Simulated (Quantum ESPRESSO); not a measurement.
## How the plane-wave cutoff moves the magnetism of NdAl

Two starts of NdAl are run at each rung of the plane-wave cutoff.

Calculated with Quantum ESPRESSO 7.5; PBE with U = 4.8 eV on Nd f (atomic projectors); plane waves with SSSP 1.3 efficiency PBE potentials, no spin-orbit coupling (settings of the first rung).

### Step 1. The structure

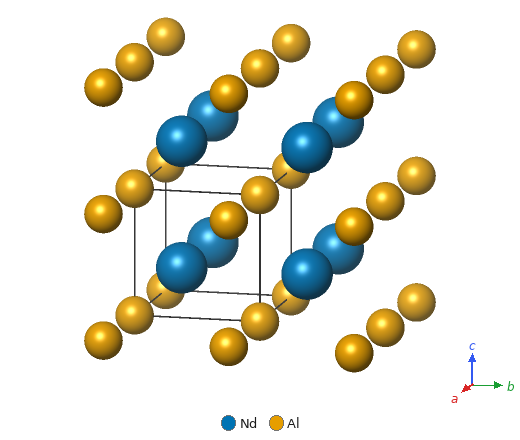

The starting structure, seen slightly off an axis (neodymium blue, aluminium orange). 2×2×2 cells are drawn. Some periodic images of atoms are drawn too.

The cell comes from the Crystallography Open Database.

### Step 2. Rung 1, start ferro +

pw.in reads:

```
&CONTROL
  calculation = 'scf'
  prefix = 'pwscf'
  outdir = './tmp'
  pseudo_dir = './pseudo'
  disk_io = 'nowf'
  tprnfor = .true.
  tstress = .true.
/
&SYSTEM
  ibrav = 0
  nat = 2
  ntyp = 2
  ecutwfc = 22
  ecutrho = 180
  nbnd = 16
  occupations = 'smearing'
  smearing = 'fd'
  degauss = 0.00367493
  nspin = 2
  starting_magnetization(1) = 0.2143
  starting_magnetization(2) = 0
/
&ELECTRONS
  conv_thr = 4d-09
  electron_maxstep = 150
  mixing_beta = 0.3
/
ATOMIC_SPECIES
Nd    144.2420 Nd.paw.z_14.atompaw.wentzcovitch.v1.2.upf
Al     26.9815 Al.pbe-n-kjpaw_psl.1.0.0.UPF
CELL_PARAMETERS angstrom
   3.7300000000    0.0000000000    0.0000000000
   0.0000000000    3.7300000000    0.0000000000
   0.0000000000    0.0000000000    3.7300000000
ATOMIC_POSITIONS crystal
Nd      0.5000000000    0.5000000000    0.5000000000
Al      0.0000000000    0.0000000000    0.0000000000
K_POINTS automatic
8 8 8 0 0 0
HUBBARD {atomic}
U Nd-4f 4.8000
```

Command:

```bash
$ OMP_NUM_THREADS=1 mpirun -n 2 pw.x -nk 2 -in pw.in > pw.out
```

Output:

```text
Program PWSCF v.7.5 starts

     file Nd.paw.z_14.atompaw.wentzcovitch.v1.2.upf: wavefunction(s)  6S 0P 5D 0D 0F renormalized
     file Al.pbe-n-kjpaw_psl.1.0.0.UPF: wavefunction(s)  3S 3P renormalized
     Message from routine setup:
     using ibrav=0 with symmetry is DISCOURAGED, use correct ibrav instead

     K-points division:     npool     =       2
     Subspace diagonalization in iterative solution of the eigenvalue problem:

     bravais-lattice index     =            0
     lattice parameter (alat)  =       7.0487  a.u.
     unit-cell volume          =     350.2056 (a.u.)^3
     number of atoms/cell      =            2
     number of atomic types    =            2
     number of electrons       =        17.00
     number of Kohn-Sham states=           16
     kinetic-energy cutoff     =      22.0000  Ry
     charge density cutoff     =     180.0000  Ry
     scf convergence threshold =      4.0E-09
     mixing beta               =       0.3000
     number of iterations used =            8  plain     mixing
     Exchange-correlation= SLA  PW   PBX  PBC
                           (   1   4   3   4   0   0   0)
     Hubbard projectors: atomic
     Hubbard parameters of DFT+U (Dudarev formulation) in eV:
     U(Nd-4f) =  4.8000

     Internal variables: lda_plus_u =T, lda_plus_u_kind = 0

     Internal variables: orbital_resolved =F, hub_pot_fix =F, apply_U = F

     celldm(1)=   7.048678  celldm(2)=   0.000000  celldm(3)=   0.000000
     celldm(4)=   0.000000  celldm(5)=   0.000000  celldm(6)=   0.000000

     crystal axes: (cart. coord. in units of alat)
               a(1) = (   1.000000   0.000000   0.000000 )
               a(2) = (   0.000000   1.000000   0.000000 )
               a(3) = (   0.000000   0.000000   1.000000 )

     reciprocal axes: (cart. coord. in units 2 pi/alat)
               b(1) = (  1.000000  0.000000  0.000000 )
               b(2) = (  0.000000  1.000000  0.000000 )
               b(3) = (  0.000000  0.000000  1.000000 )

     PseudoPot. # 1 for Nd read from file:
     Nd.paw.z_14.atompaw.wentzcovitch.v1.2.upf
     Pseudo is Projector augmented-wave + core cor, Zval = 14.0

     PseudoPot. # 2 for Al read from file:
     Al.pbe-n-kjpaw_psl.1.0.0.UPF
     Pseudo is Projector augmented-wave + core cor, Zval =  3.0

     atomic species   valence    mass     pseudopotential
     Nd               14.00   144.24200     Nd( 1.00)
     Al                3.00    26.98150     Al( 1.00)

     Starting magnetic structure
     atomic species   magnetization
     Nd              0.214
     Al              0.000

     48 Sym. Ops., with inversion, found

   Cartesian axes

     site n.     atom                  positions (alat units)
         1        Nd     tau(   1) = (   0.5000000   0.5000000   0.5000000  )
         2        Al     tau(   2) = (   0.0000000   0.0000000   0.0000000  )

     number of k points=    35  Fermi-Dirac smearing, width (Ry)=  0.0037
                       cart. coord. in units 2pi/alat
        k(    1) = (   0.0000000   0.0000000   0.0000000), wk =   0.0019531
        k(    2) = (   0.0000000   0.0000000   0.1250000), wk =   0.0117188
        k(    3) = (   0.0000000   0.0000000   0.2500000), wk =   0.0117188
        k(    4) = (   0.0000000   0.0000000   0.3750000), wk =   0.0117188
        k(    5) = (   0.0000000   0.0000000  -0.5000000), wk =   0.0058594
        [... 30 further k-points ...]

     Dense  grid:    14243 G-vectors     FFT dimensions: (  32,  32,  32)

     Smooth grid:     4945 G-vectors     FFT dimensions: (  24,  24,  24)

     Generating pointlists ...
     new r_m :   0.3572 (alat units)  2.5180 (a.u.) for type    1
     new r_m :   0.3572 (alat units)  2.5180 (a.u.) for type    2

     Initial potential from superposition of free atoms

     starting charge      16.9915, renormalised to      17.0000

     STARTING HUBBARD OCCUPATIONS:

     =================== HUBBARD OCCUPATIONS ===================
     ------------------------ ATOM    1 ------------------------
     Tr[ns(  1)] (up, down, total) =   3.00000  0.00000  3.00000
     Atomic magnetic moment for atom   1 =   3.00000
     [... lines left out ...]
     Number of occupied Hubbard levels =    3.0000

     Atomic wfc used for Hubbard projectors are NOT orthogonalized

     Starting wfcs are   36 randomized atomic wfcs
     Checking if some PAW data can be deallocated...

     Self-consistent Calculation

     iteration #  1     ecut=    22.00 Ry     beta= 0.30
     Davidson diagonalization with overlap
     ethr =  1.00E-02,  avg # of iterations =  1.8

     =================== HUBBARD OCCUPATIONS ===================
     ------------------------ ATOM    1 ------------------------
     Tr[ns(  1)] (up, down, total) =   4.25230  0.02138  4.27369
     Atomic magnetic moment for atom   1 =   4.23092
     [... lines left out ...]
     Number of occupied Hubbard levels =    4.2737

     total energy              =    -576.46225094 Ry
     estimated scf accuracy    <       0.46007730 Ry

     total magnetization       =     4.48 Bohr mag/cell
     absolute magnetization    =     4.48 Bohr mag/cell

     iteration #  2     ecut=    22.00 Ry     beta= 0.30
     Davidson diagonalization with overlap
     ethr =  2.71E-03,  avg # of iterations =  2.8

     total energy              =    -576.52991580 Ry
     estimated scf accuracy    <       1.29041244 Ry

     total magnetization       =     2.85 Bohr mag/cell
     absolute magnetization    =     2.85 Bohr mag/cell

     [... further iterations left out ...]

     iteration # 18     ecut=    22.00 Ry     beta= 0.30
     Davidson diagonalization with overlap
     ethr =  1.31E-10,  avg # of iterations =  1.0

     total energy              =    -576.87233388 Ry
     estimated scf accuracy    <       0.00000004 Ry

     total magnetization       =     4.33 Bohr mag/cell
     absolute magnetization    =     4.33 Bohr mag/cell

     iteration # 19     ecut=    22.00 Ry     beta= 0.30
     Davidson diagonalization with overlap
     ethr =  1.31E-10,  avg # of iterations =  1.8

     Magnetic moment per site  (integrated on atomic sphere of radius R)
     atom   1 (R=0.357)  charge= 11.9753  magn=  3.7978
     atom   2 (R=0.357)  charge=  2.1907  magn=  0.1378

     End of self-consistent calculation

     =================== HUBBARD OCCUPATIONS ===================
     ------------------------ ATOM    1 ------------------------
     Tr[ns(  1)] (up, down, total) =   3.93732  0.01609  3.95341
     Atomic magnetic moment for atom   1 =   3.92124
     [... lines left out ...]
     Number of occupied Hubbard levels =    3.9534

     [... lines left out ...]
     the Fermi energy is     9.7129 ev

!    total energy              =    -576.87233389 Ry
     total all-electron energy =     -1023.015115 Ry
     estimated scf accuracy    <          1.6E-09 Ry
     smearing contrib. (-TS)   =      -0.00172824 Ry
     internal energy E=F+TS    =    -576.87060565 Ry

     The total energy is F=E-TS. E is the sum of the following terms:
     one-electron contribution =     -32.89968656 Ry
     hartree contribution      =      29.49998688 Ry
     xc contribution           =     -16.96887443 Ry
     ewald contribution        =     -92.07521811 Ry
     Hubbard energy            =       0.01884933 Ry
     one-center paw contrib.   =    -464.44566277 Ry

     total magnetization       =     4.33 Bohr mag/cell
     absolute magnetization    =     4.33 Bohr mag/cell

     convergence has been achieved in  19 iterations

     Forces acting on atoms (cartesian axes, Ry/au):

     atom    1 type  1   force =     0.00000000    0.00000000    0.00000000
     atom    2 type  2   force =     0.00000000    0.00000000    0.00000000

     Total force =     0.000000     Total SCF correction =     0.000000

     Computing stress (Cartesian axis) and pressure

          total   stress  (Ry/bohr**3)                   (kbar)     P=       18.70
   0.00012715   0.00000000   0.00000000           18.70        0.00        0.00
   0.00000000   0.00012715   0.00000000            0.00       18.70        0.00
   0.00000000   0.00000000   0.00012715            0.00        0.00       18.70

=------------------------------------------------------------------------------=
   JOB DONE.
=------------------------------------------------------------------------------=
```

Wall time 35 s (2 MPI ranks of Arm Neoverse V2, shared host); peak memory 0.3 GiB.

Spin moment in the atom's sphere by atom:

| atom | spin moment in the atom's sphere (μB) |
| --- | --- |
| Nd1 | 3.80 |
| Al2 | 0.14 |

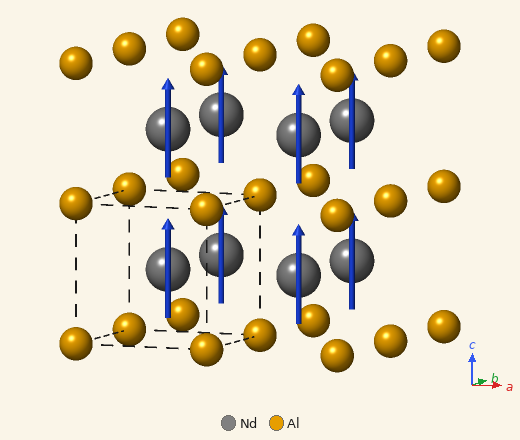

Spin moment in the atom's sphere as arrows, the longest 3.80 μB. Up and down stand for the sign. Arrows give size and sign along the axis of quantisation, drawn up and down the page. 2×2×2 cells are drawn. Some periodic images of atoms are drawn too.

Numbers from this step:

* magnetization: 4.328 μB
* final state: ferromagnetic

### Step 3. Rung 1, start antiferro q=(0,1/2,1/2) +-

The wavevector q is in fractions of the reciprocal vectors of the crystal's primitive cell, as the cells of these inputs are built from it; moments change sign between cells as cos(2π q·R).

pw.in reads:

```
&CONTROL
  calculation = 'scf'
  prefix = 'pwscf'
  outdir = './tmp'
  pseudo_dir = './pseudo'
  disk_io = 'nowf'
  tprnfor = .true.
  tstress = .true.
/
&SYSTEM
  ibrav = 0
  nat = 4
  ntyp = 3
  ecutwfc = 22
  ecutrho = 180
  nbnd = 25
  occupations = 'smearing'
  smearing = 'fd'
  degauss = 0.00367493
  nspin = 2
  starting_magnetization(1) = 0.2143
  starting_magnetization(2) = -0.2143
  starting_magnetization(3) = 0
/
&ELECTRONS
  conv_thr = 8d-09
  electron_maxstep = 150
  mixing_beta = 0.3
/
ATOMIC_SPECIES
Nd1   144.2420 Nd.paw.z_14.atompaw.wentzcovitch.v1.2.upf
Nd2   144.2420 Nd.paw.z_14.atompaw.wentzcovitch.v1.2.upf
Al     26.9815 Al.pbe-n-kjpaw_psl.1.0.0.UPF
CELL_PARAMETERS angstrom
   3.7300000000    0.0000000000    0.0000000000
   0.0000000000    7.4600000000    0.0000000000
   0.0000000000    3.7300000000    3.7300000000
ATOMIC_POSITIONS crystal
Nd1     0.5000000000    0.0000000000    0.5000000000
Nd2     0.5000000000    0.5000000000    0.5000000000
Al      0.0000000000    0.0000000000    0.0000000000
Al      0.0000000000    0.5000000000    0.0000000000
K_POINTS automatic
8 4 8 0 0 0
HUBBARD {atomic}
U Nd1-4f 4.8000
U Nd2-4f 4.8000
```

Output:

```text
     [... lines left out ...]
Program PWSCF v.7.5 starts
     [... lines left out ...]
     number of atoms/cell      =            4
     [... lines left out ...]
     number of electrons       =        34.00
     number of Kohn-Sham states=           25
     kinetic-energy cutoff     =      22.0000  Ry
     charge density cutoff     =     180.0000  Ry
     scf convergence threshold =      8.0E-09
     [... lines left out ...]
     16 Sym. Ops., with inversion, found ( 8 have fractional translation)
     [... lines left out ...]
     number of k points=    45  Fermi-Dirac smearing, width (Ry)=  0.0037
     [... lines left out ...]
     iteration #117     ecut=    22.00 Ry     beta= 0.30
     [... lines left out ...]
     Magnetic moment per site  (integrated on atomic sphere of radius R)
     atom   1 (R=0.357)  charge= 11.9713  magn=  3.7265
     atom   2 (R=0.357)  charge= 11.9714  magn= -3.7266
     atom   3 (R=0.357)  charge=  2.2006  magn= -0.0000
     atom   4 (R=0.357)  charge=  2.2006  magn=  0.0000
     [... lines left out ...]
     Tr[ns(  1)] (up, down, total) =   3.94408  0.01802  3.96210
     [... lines left out ...]
     Tr[ns(  2)] (up, down, total) =   0.01802  3.94417  3.96218
     [... lines left out ...]
     the Fermi energy is     9.7550 ev
!    total energy              =   -1153.73956285 Ry
     [... lines left out ...]
     estimated scf accuracy    <          6.7E-09 Ry
     smearing contrib. (-TS)   =      -0.00367753 Ry
     [... lines left out ...]
     total magnetization       =    -0.00 Bohr mag/cell
     absolute magnetization    =     8.05 Bohr mag/cell
     convergence has been achieved in 117 iterations
     [... lines left out ...]
     Total force =     0.000000     Total SCF correction =     0.000000
     [... lines left out ...]
          total   stress  (Ry/bohr**3)                   (kbar)     P=       20.73
     [... lines left out ...]
```

Elapsed: 10 min, on 2 MPI ranks; peak memory 0.48 GiB; 20 min of CPU time.

Spin moment in the atom's sphere by atom:

| atom | spin moment in the atom's sphere (μB) |
| --- | --- |
| Nd1 | 3.73 |
| Nd2 | -3.73 |
| Al3 | 0.00 |
| Al4 | 0.00 |

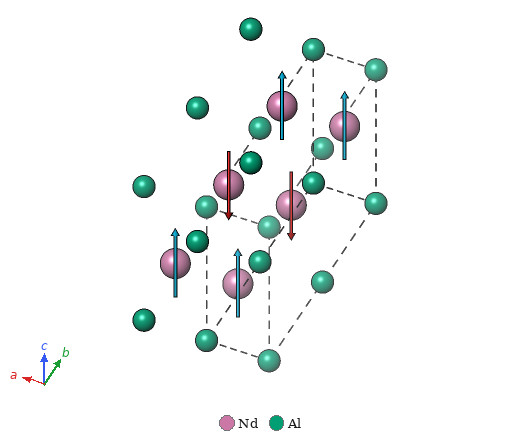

Spin moment in the atom's sphere as arrows, the longest 3.73 μB. Up and down stand for the sign. Arrows give size and sign along the axis of quantisation, drawn up and down the page. The two directions have two colours. 2×1×1 cells are drawn. Some periodic images of atoms are drawn too.

Numbers from this step:

* magnetization: 0 μB
* final state: antiferromagnetic

### Step 4. Rung 2, start ferro +

pw.in reads:

```
&CONTROL
  calculation = 'scf'
  prefix = 'pwscf'
  outdir = './tmp'
  pseudo_dir = './pseudo'
  disk_io = 'nowf'
  tprnfor = .true.
  tstress = .true.
/
&SYSTEM
  ibrav = 0
  nat = 2
  ntyp = 2
  ecutwfc = 30
  ecutrho = 240
  nbnd = 16
  occupations = 'smearing'
  smearing = 'fd'
  degauss = 0.00367493
  nspin = 2
  starting_magnetization(1) = 0.2143
  starting_magnetization(2) = 0
/
&ELECTRONS
  conv_thr = 4d-09
  electron_maxstep = 150
  mixing_beta = 0.3
/
ATOMIC_SPECIES
Nd    144.2420 Nd.paw.z_14.atompaw.wentzcovitch.v1.2.upf
Al     26.9815 Al.pbe-n-kjpaw_psl.1.0.0.UPF
CELL_PARAMETERS angstrom
   3.7300000000    0.0000000000    0.0000000000
   0.0000000000    3.7300000000    0.0000000000
   0.0000000000    0.0000000000    3.7300000000
ATOMIC_POSITIONS crystal
Nd      0.5000000000    0.5000000000    0.5000000000
Al      0.0000000000    0.0000000000    0.0000000000
K_POINTS automatic
8 8 8 0 0 0
HUBBARD {atomic}
U Nd-4f 4.8000
```

Output:

```text
     [... lines left out ...]
Program PWSCF v.7.5 starts
     [... lines left out ...]
     number of atoms/cell      =            2
     [... lines left out ...]
     number of electrons       =        17.00
     number of Kohn-Sham states=           16
     kinetic-energy cutoff     =      30.0000  Ry
     charge density cutoff     =     240.0000  Ry
     scf convergence threshold =      4.0E-09
     [... lines left out ...]
     48 Sym. Ops., with inversion, found
     [... lines left out ...]
     number of k points=    35  Fermi-Dirac smearing, width (Ry)=  0.0037
     [... lines left out ...]
     iteration # 29     ecut=    30.00 Ry     beta= 0.30
     [... lines left out ...]
     Magnetic moment per site  (integrated on atomic sphere of radius R)
     atom   1 (R=0.357)  charge= 11.9613  magn=  3.7676
     atom   2 (R=0.357)  charge=  2.1907  magn=  0.1342
     [... lines left out ...]
     Tr[ns(  1)] (up, down, total) =   3.75717  0.01651  3.77368
     [... lines left out ...]
     the Fermi energy is     9.7295 ev
!    total energy              =    -576.85394227 Ry
     [... lines left out ...]
     estimated scf accuracy    <          1.0E-10 Ry
     smearing contrib. (-TS)   =      -0.00222058 Ry
     [... lines left out ...]
     total magnetization       =     4.30 Bohr mag/cell
     absolute magnetization    =     4.30 Bohr mag/cell
     convergence has been achieved in  29 iterations
     [... lines left out ...]
     Total force =     0.000000     Total SCF correction =     0.000000
     [... lines left out ...]
          total   stress  (Ry/bohr**3)                   (kbar)     P=       47.39
     [... lines left out ...]
```

Elapsed: 58 s, on 2 MPI ranks; peak memory 0.42 GiB; 1.9 min of CPU time.

This step gave:

```yaml
magnetization: 4.298 μB
final_state: ferromagnetic
largest_moment: 3.768 μB
```

### Step 5. Rung 2, start antiferro q=(0,1/2,1/2) +-

pw.in reads:

```
&CONTROL
  calculation = 'scf'
  prefix = 'pwscf'
  outdir = './tmp'
  pseudo_dir = './pseudo'
  disk_io = 'nowf'
  tprnfor = .true.
  tstress = .true.
/
&SYSTEM
  ibrav = 0
  nat = 4
  ntyp = 3
  ecutwfc = 30
  ecutrho = 240
  nbnd = 25
  occupations = 'smearing'
  smearing = 'fd'
  degauss = 0.00367493
  nspin = 2
  starting_magnetization(1) = 0.2143
  starting_magnetization(2) = -0.2143
  starting_magnetization(3) = 0
/
&ELECTRONS
  conv_thr = 8d-09
  electron_maxstep = 150
  mixing_beta = 0.3
/
ATOMIC_SPECIES
Nd1   144.2420 Nd.paw.z_14.atompaw.wentzcovitch.v1.2.upf
Nd2   144.2420 Nd.paw.z_14.atompaw.wentzcovitch.v1.2.upf
Al     26.9815 Al.pbe-n-kjpaw_psl.1.0.0.UPF
CELL_PARAMETERS angstrom
   3.7300000000    0.0000000000    0.0000000000
   0.0000000000    7.4600000000    0.0000000000
   0.0000000000    3.7300000000    3.7300000000
ATOMIC_POSITIONS crystal
Nd1     0.5000000000    0.0000000000    0.5000000000
Nd2     0.5000000000    0.5000000000    0.5000000000
Al      0.0000000000    0.0000000000    0.0000000000
Al      0.0000000000    0.5000000000    0.0000000000
K_POINTS automatic
8 4 8 0 0 0
HUBBARD {atomic}
U Nd1-4f 4.8000
U Nd2-4f 4.8000
```

Output:

```text
     [... lines left out ...]
Program PWSCF v.7.5 starts
     [... lines left out ...]
     number of atoms/cell      =            4
     [... lines left out ...]
     number of electrons       =        34.00
     number of Kohn-Sham states=           25
     kinetic-energy cutoff     =      30.0000  Ry
     charge density cutoff     =     240.0000  Ry
     scf convergence threshold =      8.0E-09
     [... lines left out ...]
     16 Sym. Ops., with inversion, found ( 8 have fractional translation)
     [... lines left out ...]
     number of k points=    45  Fermi-Dirac smearing, width (Ry)=  0.0037
     [... lines left out ...]
     iteration # 42     ecut=    30.00 Ry     beta= 0.30
     [... lines left out ...]
     Magnetic moment per site  (integrated on atomic sphere of radius R)
     atom   1 (R=0.357)  charge= 11.9490  magn=  3.6726
     atom   2 (R=0.357)  charge= 11.9490  magn= -3.6724
     atom   3 (R=0.357)  charge=  2.1998  magn=  0.0000
     atom   4 (R=0.357)  charge=  2.1998  magn=  0.0000
     [... lines left out ...]
     Tr[ns(  1)] (up, down, total) =   3.73829  0.01850  3.75679
     [... lines left out ...]
     Tr[ns(  2)] (up, down, total) =   0.01850  3.73818  3.75668
     [... lines left out ...]
     the Fermi energy is     9.7858 ev
!    total energy              =   -1153.70333813 Ry
     [... lines left out ...]
     estimated scf accuracy    <          1.9E-09 Ry
     smearing contrib. (-TS)   =      -0.00525825 Ry
     [... lines left out ...]
     total magnetization       =     0.00 Bohr mag/cell
     absolute magnetization    =     7.92 Bohr mag/cell
     convergence has been achieved in  42 iterations
     [... lines left out ...]
     Total force =     0.000000     Total SCF correction =     0.000000
     [... lines left out ...]
          total   stress  (Ry/bohr**3)                   (kbar)     P=       48.65
     [... lines left out ...]
```

It took 5 min on 2 MPI ranks; peak memory 0.67 GiB; 10 min of CPU time.

Read from the output:

```
magnetization  : 0 μB
final state    : antiferromagnetic
largest moment : 3.673 μB
```

(Continued in part 2 of 2.)

[Logs and program files are shortened in this print: banners, set-up blocks, solver, clock and traceback lines can be left out without a mark of their own.]

[Logs are printed without paths, hosts, clocks, repeated set-up lines and the standing remarks that a program may print on its own settings, such as how far it seeks lower states.]

[Hosts, paths, dates, database ids (printed as entryN), source tags and the programs' standing remarks are cut or masked in the printed files.]

[Where a cell is said to come from a database of computed structures, the database is the Materials Project.]
